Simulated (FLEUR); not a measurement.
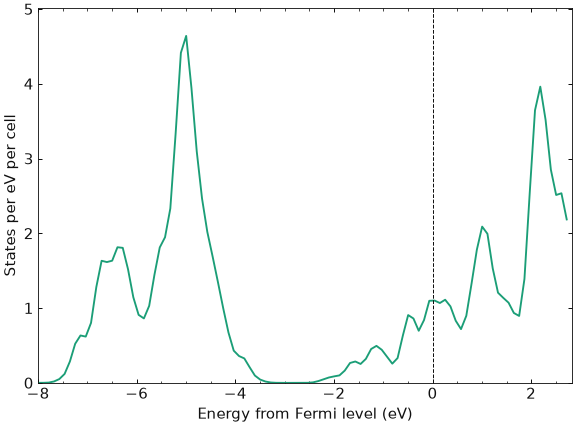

Density of states. Energies are counted from the Fermi level.

The material is rocksalt YSe, space group Fm-3m, 2 atoms in the primitive cell; cubic a = 5.703 Å.

Computed with FLEUR: LDA, Y d U = 6.2 eV, all-electron, no spin polarisation, no spin-orbit coupling, 8×8×8 k mesh in the self-consistent step, Fermi-Dirac smearing of 0.05 eV.

Question: What is the density of states at the Fermi level?

Answer: It is a metal. The density of states at the Fermi level is about 1 per eV and cell (mean within 0.25 eV), or 0.51 per atom.

The density of states comes from the program's own step for it, whose mesh and broadening can differ from those of the self-consistent step. An odd number of electrons without spin polarisation forces a metal. Spin-orbit coupling is left out, which matters for Se.

The FLEUR run behind this (2 atoms in its input) took 20 s of wall time on one thread of Arm Neoverse V1. Command: `inpgen -f crystal.txt -profile veryFastHighL; fleur_MPI; fleur_MPI (dos)`. The host was shared, so the time is rough.
